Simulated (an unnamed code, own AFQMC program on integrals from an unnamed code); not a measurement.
# GeH− (singlet): AFQMC on the coupled-cluster ladder at distance Ge1–H2 = 1.500 Å, aug-cc-pVDZ

How near does AFQMC come to the top of the ladder for GeH− (singlet)?

Method: aug-cc-pVDZ, frozen cores; program: unnamed code, Gaussian basis, and an in-house AFQMC program on its integrals; all values are calculated.

The runs, in order: Full CI; PBE (unrestricted); CCSD(T) on RHF; Full CI; r2SCAN (unrestricted); PBE0 (unrestricted); CCSDT(Q) on RHF; CCSDTQ on RHF; B3LYP (unrestricted); wB97M-V (unrestricted); B2PLYP (unrestricted); Free-projection AFQMC, single-determinant trial on RHF; Phaseless AFQMC, single-determinant trial on RHF; UHF; CCSD(T) on UHF; CCSDT(Q) on UHF; CCSDTQ on UHF; Phaseless AFQMC, CISD trial on UHF; Free-projection AFQMC, single-determinant trial on UHF; Phaseless AFQMC, single-determinant trial on UHF.

10 further runs of the same task are left out: 10 that didn't finish.

### Step 1. What is computed

The geometry derives from a PBE0/def2-TZVPD stationary point (not a proven minimum). One bond is set to the value named and the two fragments are kept rigid. No spin-orbit coupling is included. The filled d shell of Ge may be among the frozen orbitals whatever the setting's name suggests; the logs give the count.

2 atoms, charge -1, spin multiplicity 1.

Atoms are counted from 1 here; the program's logs count them from 0.

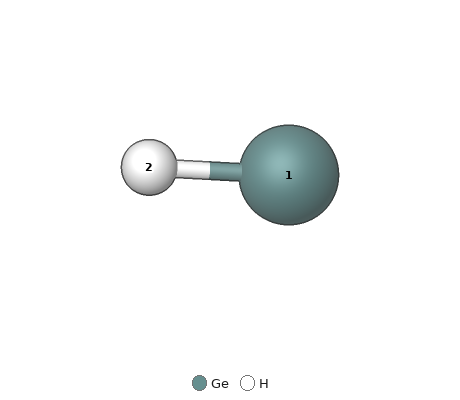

The structure; germanium teal, hydrogen white; atoms are numbered from 1 in the order of the file.

### Step 2. Full CI

Contents of in.yaml:

```yaml
crystal:
  periodic: [false, false, false]
  atoms:
    - {symbol: Ge, position_ang: [0.000000, 0.000000, 0.000000]}
    - {symbol: H, position_ang: [0.000000, 0.000000, 1.500000]}
basis:
  gaussian: {orbitals: aug-cc-pVDZ}
total_charge: -1
correlation: {method: fci, electrons: outside_noble_gas}
```

Command:

```console
$ dft run in.yaml --threads 1 --pin off --events-out ev --progress --plain --max-ram 16896MiB --backend cuda --devices 0, --max-vram 18GiB
```

The program printed:

```text
Functional definition: HF
  name "HF"
  cite "Fock, Z. Phys. 61, 126 (1930) doi:10.1007/BF01340294"
  parent pbe
  exchange = exact_x
  correlation = 0
778 factors; integrals over basis functions are off by at most 1.9e-7 eV
mean field evaluation 1: about -56485.2873 eV, gradient 1.3e1 eV
mean field evaluation 2: about -56485.3069 eV, gradient 1.3e1 eV
mean field evaluation 4: about -56486.4743 eV, gradient 1.2e0 eV
mean field evaluation 8: about -56486.4978 eV, gradient 7.7e-2 eV
mean field evaluation 16: about -56460.6764 eV, gradient 3.1e1 eV
mean field evaluation 32: about -56486.4734 eV, gradient 1.3e0 eV
mean field evaluation 64: about -56479.4290 eV, gradient 4.3e0 eV
mean field evaluation 96: about -56486.3912 eV, gradient 3.5e0 eV
mean field -56486.49798715 eV, -2075.8405131044 hartree, gradient 3.9e-6 eV, S^2 0.000000; 6 other end points of the search recorded, 0 dependent functions left out; unrestricted orbitals would lower it
14 core orbitals not correlated: weight in the atoms' cores, before any rotation towards them, 1.000 or more for the frozen orbitals, at most 0.000 for the correlated occupied ones
reference -56486.49798715 eV, -2075.8405131044 hartree; 3, 3 occupied and 28, 28 virtual orbitals, 778 factors
state -56489.86409104 eV, -2075.9642151408 hartree
Total energy: -56489.86409104 eV, -2075.9642151408 hartree
```

It took 11 s on 1 × NVIDIA H100 80GB HBM3 with 1 thread of AMD EPYC 7R13 (Zen 3), shared host; peak host memory 0.83 GiB.

From the report: 5,065,957 determinants, symmetry A1.

### Step 3. PBE (unrestricted)

in.yaml: that of step 2 with these lines changed.

```diff
@@ -8,2 +8,4 @@
 total_charge: -1
-correlation: {method: fci, electrons: outside_noble_gas}
+magnetization: {spin_polarized: true, initial_magnetization: 0}
+hamiltonian: {xc: {name: PBE}}
+output: {orbitals: {seedname: orbitals}}
```

Command:

```console
$ dft run in.yaml --threads 1 --pin off --events-out ev --progress --plain --max-ram 5632MiB --backend cpu
```

The program printed, shortened:

```text
Functional definition: PBE
  name "PBE"
  cite "Perdew, Burke & Ernzerhof, Phys. Rev. Lett. 77, 3865 (1996) doi:10.1103/PhysRevLett.77.3865"
  parent pbe
[...]
503 factors; their error is unknown
[...]
mean field -56523.86635476 eV, -2077.2137752849 hartree, gradient 2.7e-5 eV, S^2 1.004831; 9 other end points of the search recorded, 0 dependent functions left out
reference -56523.86638535 eV, -2077.2137764088 hartree; 17, 17 occupied and 28, 28 virtual orbitals, 503 factors
Total energy: -56523.86638535 eV, -2077.2137764088 hartree
```

Wall time 3.5 s (1 thread of AMD EPYC 7R13 (Zen 3), shared host); peak memory 0.71 GiB.

From the report: ⟨S²⟩ of the determinant 1.005 (pure singlet: 0.00). The determinant is far from a pure spin state, so its energy mixes those of several spin states (harmless only where they are near-degenerate, as at dissociation).

### Step 4. CCSD(T) on RHF

Contents of in.yaml:

```yaml
crystal:
  periodic: [false, false, false]
  atoms:
    - {symbol: Ge, position_ang: [0.000000, 0.000000, 0.000000]}
    - {symbol: H, position_ang: [0.000000, 0.000000, 1.500000]}
basis:
  gaussian: {orbitals: aug-cc-pVDZ}
total_charge: -1
magnetization: {spin_polarized: false}
correlation: {method: ccsd_t, electrons: outside_noble_gas, hamiltonian_folder: ham}
```

Command:

```console
$ dft run in.yaml --threads 1 --pin off --events-out ev --progress --plain --max-ram 16896MiB --backend cuda --devices 0, --max-vram 18GiB
```

The program printed, shortened:

```text
Functional definition: HF
  name "HF"
  cite "Fock, Z. Phys. 61, 126 (1930) doi:10.1007/BF01340294"
  parent pbe
[...]
493 factors; integrals over basis functions are off by at most 1.0e-3 eV
[...]
mean field -56486.49795691 eV, -2075.8405119928 hartree, gradient 1.9e-6 eV, S^2 0.000000; 6 other end points of the search recorded, 0 dependent functions left out; unrestricted orbitals would lower it
determinant -56486.49795691 eV, -2075.8405119928 hartree, with singles and doubles -56489.58009887 eV, -2075.9537786210 hartree
determinant -56478.78612753 eV, -2075.5571074907 hartree, with singles and doubles -56482.44822085 eV, -2075.6916869379 hartree
14 core orbitals not correlated: weight in the atoms' cores, before any rotation towards them, 1.000 or more for the frozen orbitals, at most 0.000 for the correlated occupied ones
reference -56486.49795691 eV, -2075.8405119928 hartree; 3, 3 occupied and 28, 28 virtual orbitals, 493 factors
second order -2.40499969 eV of doubles, -0.00000000 eV of singles
cycle   1  -3.08314328 eV  change   -1.0e-3 eV  update   4.2e-3
[...]
cycle   9  -3.08914324 eV  change    5.4e-6 eV  update   7.2e-6
perturbative correction -0.12318292 eV, -0.0045268888 hartree
Total energy: -56489.71028307 eV, -2075.9585628019 hartree
```

Wall time 4.6 s (1 × NVIDIA H100 80GB HBM3 with 1 thread of AMD EPYC 7R13 (Zen 3), shared host); peak host memory 0.85 GiB.

From the report: correlation -3.2123 eV; T1 0.012; largest double amplitude 0.15.

This run also writes the integrals to the folder ham.

### Step 5. Full CI

Contents of in.yaml:

```yaml
hamiltonian:
  integrals:
    folder: ../ham
correlation: {method: fci}
```

Same command.

The program printed:

```text
Functional definition: HF
  name "HF"
  cite "Fock, Z. Phys. 61, 126 (1930) doi:10.1007/BF01340294"
  parent pbe
  exchange = exact_x
  correlation = 0
reference -56486.49795691 eV, -2075.8405119928 hartree; 3, 3 occupied and 28, 28 virtual orbitals, 493 factors
state -56489.86405870 eV, -2075.9642139522 hartree
Total energy: -56489.86405870 eV, -2075.9642139522 hartree
```

Run time: 6.5 s. Hardware: 1 × NVIDIA H100 80GB HBM3 with 1 thread of AMD EPYC 7R13 (Zen 3), shared host; peak host memory 0.77 GiB.

From the report: 5,065,957 determinants.

### Step 6. r2SCAN (unrestricted)

Contents of in.yaml:

```yaml
crystal:
  periodic: [false, false, false]
  atoms:
    - {symbol: Ge, position_ang: [0.000000, 0.000000, 0.000000]}
    - {symbol: H, position_ang: [0.000000, 0.000000, 1.500000]}
basis:
  gaussian: {orbitals: aug-cc-pVDZ}
total_charge: -1
magnetization: {spin_polarized: true, initial_magnetization: 0}
hamiltonian: {xc: {name: r2SCAN}}
```

Command:

```console
$ dft run in.yaml --threads 1 --pin off --events-out ev --progress --plain --max-ram 5632MiB --backend cpu
```

The program printed, shortened:

```text
Functional definition: r2SCAN
  name "r2SCAN"
  cite "Furness, Kaplan, Ning, Perdew & Sun, J. Phys. Chem. Lett. 11, 8208 (2020) doi:10.1021/acs.jpclett.0c02405"
  cite "Furness, Kaplan, Ning, Perdew & Sun, J. Phys. Chem. Lett. 11, 9248 (2020) doi:10.1021/acs.jpclett.0c03077"
  parent r2scan
[...]
503 factors; their error is unknown
[...]
mean field -56532.22545483 eV, -2077.5209665462 hartree, gradient 8.5e-5 eV, S^2 1.011662; 8 other end points of the search recorded, 0 dependent functions left out
reference -56532.22550488 eV, -2077.5209683855 hartree; 17, 17 occupied and 28, 28 virtual orbitals, 503 factors
Total energy: -56532.22550488 eV, -2077.5209683855 hartree
```

Wall time 8 s (1 thread of AMD EPYC 7R13 (Zen 3), shared host); peak memory 0.71 GiB.

From the report: ⟨S²⟩ of the determinant 1.012 (pure singlet: 0.00). The determinant is far from a pure spin state, so its energy mixes those of several spin states (harmless only where they are near-degenerate, as at dissociation).

### Step 7. PBE0 (unrestricted)

in.yaml: that of step 6 with these lines changed.

```diff
@@ -9,2 +9,3 @@
 magnetization: {spin_polarized: true, initial_magnetization: 0}
-hamiltonian: {xc: {name: r2SCAN}}
+hamiltonian: {xc: {name: PBE0}}
+output: {orbitals: {seedname: orbitals}}
```

Launched as before.

The program printed, shortened:

```text
Functional definition: PBE0
  name "PBE0"
  cite "Adamo & Barone, J. Chem. Phys. 110, 6158 (1999) doi:10.1063/1.478522"
  cite "Perdew, Burke & Ernzerhof, Phys. Rev. Lett. 77, 3865 (1996) doi:10.1103/PhysRevLett.77.3865"
  parent pbe
[...]
493 factors; integrals over basis functions are off by at most 1.0e-3 eV
[...]
mean field -56525.33246606 eV, -2077.2676538812 hartree, gradient 7.9e-5 eV, S^2 1.008174; 4 other end points of the search recorded, 0 dependent functions left out
reference -56525.33248935 eV, -2077.2676547370 hartree; 17, 17 occupied and 28, 28 virtual orbitals, 493 factors
Total energy: -56525.33248935 eV, -2077.2676547370 hartree
```

Wall time 2.8 s (1 thread of AMD EPYC 7R13 (Zen 3), shared host); peak memory 0.71 GiB.

From the report: ⟨S²⟩ of the determinant 1.008 (pure singlet: 0.00). The determinant is far from a pure spin state, so its energy mixes those of several spin states (harmless only where they are near-degenerate, as at dissociation).

### Step 8. CCSDT(Q) on RHF

Contents of in.yaml:

```yaml
crystal:
  periodic: [false, false, false]
  atoms:
    - {symbol: Ge, position_ang: [0.000000, 0.000000, 0.000000]}
    - {symbol: H, position_ang: [0.000000, 0.000000, 1.500000]}
basis:
  gaussian: {orbitals: aug-cc-pVDZ}
total_charge: -1
magnetization: {spin_polarized: false}
correlation: {method: ccsdt_q, electrons: outside_noble_gas}
```

Command:

```console
$ dft run in.yaml --threads 1 --pin off --events-out ev --progress --plain --max-ram 16896MiB --backend cuda --devices 0, --max-vram 18GiB
```

The program printed, shortened:

```text
Functional definition: HF
  name "HF"
  cite "Fock, Z. Phys. 61, 126 (1930) doi:10.1007/BF01340294"
  parent pbe
[...]
778 factors; integrals over basis functions are off by at most 1.9e-7 eV
[...]
mean field -56486.49798715 eV, -2075.8405131044 hartree, gradient 3.9e-6 eV, S^2 0.000000; 6 other end points of the search recorded, 0 dependent functions left out; unrestricted orbitals would lower it
[...]
determinant -56486.49798715 eV, -2075.8405131044 hartree, with singles and doubles -56489.58013100 eV, -2075.9537798016 hartree
determinant -56478.78615083 eV, -2075.5571083466 hartree, with singles and doubles -56482.44824488 eV, -2075.6916878208 hartree
14 core orbitals not correlated: weight in the atoms' cores, before any rotation towards them, 1.000 or more for the frozen orbitals, at most 0.000 for the correlated occupied ones
reference -56486.49798715 eV, -2075.8405131044 hartree; 3, 3 occupied and 28, 28 virtual orbitals, 778 factors
second order -2.40500499 eV of doubles, -0.00000000 eV of singles
cycle   1  -2.85807515 eV  change   -4.5e-1 eV  update   7.5e-2
[...]
cycle  20  -3.33796039 eV  change   -5.4e-7 eV  update   6.6e-7
perturbative correction -0.03575153 eV, -0.0013138444 hartree
WARN: these amplitudes may be one of several solutions (largest doubles amplitude 0.63, level shift 0.00 eV)
Total energy: -56489.87169907 eV, -2075.9644947304 hartree
```

It took 3.7 s on 1 × NVIDIA H100 80GB HBM3 with 1 thread of AMD EPYC 7R13 (Zen 3), shared host; peak host memory 0.85 GiB.

From the report: correlation -3.3737 eV; T1 0.013; largest double amplitude 0.63. The report flags that the cluster equations may have other roots.

### Step 9. CCSDTQ on RHF

in.yaml: that of step 8 with these lines changed.

```diff
@@ -9,2 +9,2 @@
 magnetization: {spin_polarized: false}
-correlation: {method: ccsdt_q, electrons: outside_noble_gas}
+correlation: {method: ccsdtq, electrons: outside_noble_gas}
```

Same command.

The program printed, shortened:

```text
Functional definition: HF
  name "HF"
  cite "Fock, Z. Phys. 61, 126 (1930) doi:10.1007/BF01340294"
  parent pbe
[...]
778 factors; integrals over basis functions are off by at most 1.9e-7 eV
[...]
mean field -56486.49798715 eV, -2075.8405131044 hartree, gradient 3.9e-6 eV, S^2 0.000000; 6 other end points of the search recorded, 0 dependent functions left out; unrestricted orbitals would lower it
[...]
determinant -56486.49798715 eV, -2075.8405131044 hartree, with singles and doubles -56489.58013100 eV, -2075.9537798016 hartree
determinant -56478.78615083 eV, -2075.5571083466 hartree, with singles and doubles -56482.44824488 eV, -2075.6916878208 hartree
14 core orbitals not correlated: weight in the atoms' cores, before any rotation towards them, 1.000 or more for the frozen orbitals, at most 0.000 for the correlated occupied ones
reference -56486.49798715 eV, -2075.8405131044 hartree; 3, 3 occupied and 28, 28 virtual orbitals, 778 factors
second order -2.40500499 eV of doubles, -0.00000000 eV of singles
cycle   1  -2.85807515 eV  change   -4.5e-1 eV  update   7.5e-2
[...]
cycle  25  -3.36542824 eV  change   -2.3e-7 eV  update   2.5e-7
WARN: these amplitudes may be one of several solutions (largest doubles amplitude 0.69, level shift 0.00 eV)
Total energy: -56489.86341539 eV, -2075.9641903108 hartree
```

Run time: 3.9 s. Hardware: 1 × NVIDIA H100 80GB HBM3 with 1 thread of AMD EPYC 7R13 (Zen 3), shared host; peak host memory 0.88 GiB.

From the report: correlation -3.3654 eV; T1 0.014; largest double amplitude 0.69. The report flags that the cluster equations may have other roots.

### Step 10. B3LYP (unrestricted)

in.yaml: that of step 9 with these lines changed.

```diff
@@ -8,3 +8,3 @@
 total_charge: -1
-magnetization: {spin_polarized: false}
-correlation: {method: ccsdtq, electrons: outside_noble_gas}
+magnetization: {spin_polarized: true, initial_magnetization: 0}
+hamiltonian: {xc: {name: B3LYP}}
```

Command:

```console
$ dft run in.yaml --threads 1 --pin off --events-out ev --progress --plain --max-ram 5632MiB --backend cpu
```

The program printed, shortened:

```text
Functional definition: B3LYP
  name "B3LYP"
  cite "Stephens, Devlin, Chabalowski & Frisch, J. Phys. Chem. 98, 11623 (1994) doi:10.1021/j100096a001"
  cite "Becke, Phys. Rev. A 38, 3098 (1988) doi:10.1103/PhysRevA.38.3098"
  cite "Lee, Yang & Parr, Phys. Rev. B 37, 785 (1988) doi:10.1103/PhysRevB.37.785"
  cite "Vosko, Wilk & Nusair, Can. J. Phys. 58, 1200 (1980) doi:10.1139/p80-159"
[...]
493 factors; integrals over basis functions are off by at most 1.0e-3 eV
[...]
mean field -56533.94873355 eV, -2077.5842958713 hartree, gradient 1.2e-5 eV, S^2 1.005051; 8 other end points of the search recorded, 0 dependent functions left out
reference -56533.94888758 eV, -2077.5843015317 hartree; 17, 17 occupied and 28, 28 virtual orbitals, 493 factors
Total energy: -56533.94888758 eV, -2077.5843015317 hartree
```

Wall time 4.5 s (1 thread of AMD EPYC 7R13 (Zen 3), shared host); peak memory 0.71 GiB.

From the report: ⟨S²⟩ of the determinant 1.005 (pure singlet: 0.00). The determinant is far from a pure spin state, so its energy mixes those of several spin states (harmless only where they are near-degenerate, as at dissociation).

### Step 11. wB97M-V (unrestricted)

in.yaml: that of step 10 with these lines changed.

```diff
@@ -9,2 +9,3 @@
 magnetization: {spin_polarized: true, initial_magnetization: 0}
-hamiltonian: {xc: {name: B3LYP}}
+hamiltonian: {xc: {name: wB97M-V}}
+output: {orbitals: {seedname: orbitals}}
```

Same command.

The program printed, shortened:

```text
Functional definition: wB97M-V
  name "wB97M-V"
  cite "Mardirossian & Head-Gordon, J. Chem. Phys. 144, 214110 (2016) doi:10.1063/1.4952647"
  cite "Becke, J. Chem. Phys. 107, 8554 (1997) doi:10.1063/1.475007"
  cite "Vydrov & Van Voorhis, J. Chem. Phys. 133, 244103 (2010) doi:10.1063/1.3521275"
  # Of w^i u^j: cxij and so on, Table III.
[...]
  gx(w, u) = 1 - cx + cx01*u + cx10*w
  gss(w, u) = css00 + css04*u^4 + css10*w + css20*w^2 + css43*w^4*u^3
  gos(w, u) = cos00 + cos10*w + (cos20 + cos21*u)*w^2 + (cos60 + cos61*u)*w^6
[...]
      + integral(e_c_pw_mod_opposite_spin*gos(b97_w_opposite, b97_u_opposite)) + vv10(b, c)
493 factors; integrals over basis functions are off by at most 1.0e-3 eV
170 factors; integrals over basis functions are off by at most 4.1e-4 eV
[...]
mean field -56529.24705505 eV, -2077.4115123731 hartree, gradient 3.5e-5 eV, S^2 1.005510; 4 other end points of the search recorded, 0 dependent functions left out
reference -56529.24708195 eV, -2077.4115133619 hartree; 17, 17 occupied and 28, 28 virtual orbitals, 493 factors
Total energy: -56529.24708195 eV, -2077.4115133619 hartree
```

It took 6.5 s on 1 thread of AMD EPYC 7R13 (Zen 3), shared host; peak memory 0.75 GiB.

From the report: ⟨S²⟩ of the determinant 1.006 (pure singlet: 0.00). The determinant is far from a pure spin state, so its energy mixes those of several spin states (harmless only where they are near-degenerate, as at dissociation).

### Step 12. B2PLYP (unrestricted)

in.yaml: that of step 11 with these lines changed.

```diff
@@ -9,3 +9,3 @@
 magnetization: {spin_polarized: true, initial_magnetization: 0}
-hamiltonian: {xc: {name: wB97M-V}}
-output: {orbitals: {seedname: orbitals}}
+hamiltonian: {xc: {name: B2PLYP}}
+correlation: {electrons: outside_noble_gas}
```

Launched as before.

The program printed, shortened:

```text
Functional definition: B2PLYP
  name "B2PLYP"
  cite "Grimme, J. Chem. Phys. 124, 034108 (2006) doi:10.1063/1.2148954"
  cite "Becke, Phys. Rev. A 38, 3098 (1988) doi:10.1103/PhysRevA.38.3098"
  cite "Lee, Yang & Parr, Phys. Rev. B 37, 785 (1988) doi:10.1103/PhysRevB.37.785"
[...]
493 factors; integrals over basis functions are off by at most 1.0e-3 eV
[...]
mean field -56520.34689714 eV, -2077.0844376027 hartree, gradient 1.6e-6 eV, S^2 1.011243; 6 other end points of the search recorded, 0 dependent functions left out
14 core orbitals not correlated: weight in the atoms' cores, before any rotation towards them, 0.999 or more for the frozen orbitals, at most 0.000 for the correlated occupied ones
reference -56520.34699318 eV, -2077.0844411322 hartree; 3, 3 occupied and 28, 28 virtual orbitals, 493 factors
second order -2.65803079 eV of doubles, -0.00000000 eV of singles
Total energy: -56521.06466149 eV, -2077.1108149563 hartree
```

It took 2.9 s on 1 thread of AMD EPYC 7R13 (Zen 3), shared host; peak memory 1.5 GiB.

From the report: ⟨S²⟩ of the determinant 1.011 (pure singlet: 0.00). The determinant is far from a pure spin state, so its energy mixes those of several spin states (harmless only where they are near-degenerate, as at dissociation).

### Step 13. Free-projection AFQMC, single-determinant trial on RHF (settings varied)

It reads the integrals that the CCSD(T) run on this determinant wrote.

Command:

```console
$ afqmc ham --method free --trial hf --walkers 50 --time-step 0.02 --max-blocks 120 --target-error 0.00058 --factor-cut 1e-05 --seed 8793 --times 0.0,0.5,1.0,2.0,3.0,4.0 --taylor-order 10
```

The program printed:

```text
orbitals 31  electrons 3 3  factors 224 of 493
reference energy -2075.84051199 Eh
CCSD correlation -0.11352394 Eh in 13 cycles, weight of the determinant in the CISD state 0.8557
repeat  energy at the last time / Eh  error
    10  -2075.956989  0.004166
    20  -2075.953187  0.003336
    30  -2075.958866  0.003395
    40  -2075.957764  0.002929
    50  -2075.957885  0.002565
    60  -2075.957371  0.002250
    70  -2075.957446  0.002272
    80  -2075.956361  0.002026
    90  -2075.956679  0.002001
   100  -2075.956504  0.001928
   110  -2075.956727  0.001818
   120  -2075.957125  0.001701
time / (1/Eh)  energy / Eh  error  mean overlap
  0.00  -2075.952711  0.001279  1.0000
  0.50  -2075.953601  0.001125  1.0080
  1.00  -2075.954907  0.001121  1.0064
  2.00  -2075.957785  0.001081  0.9988
  3.00  -2075.955906  0.001408  1.0151
  4.00  -2075.957125  0.001701  1.0082
energy -2075.957125 +/- 0.001701 Eh
```

Energy -56489.6712 ± 0.0463 eV. Caveats: remainder of the start not in the error; error above the target.

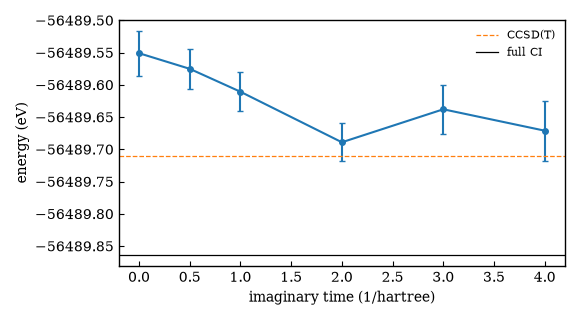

Energy against projection time, with error bars.

(Part 1 of 2 ends here.)
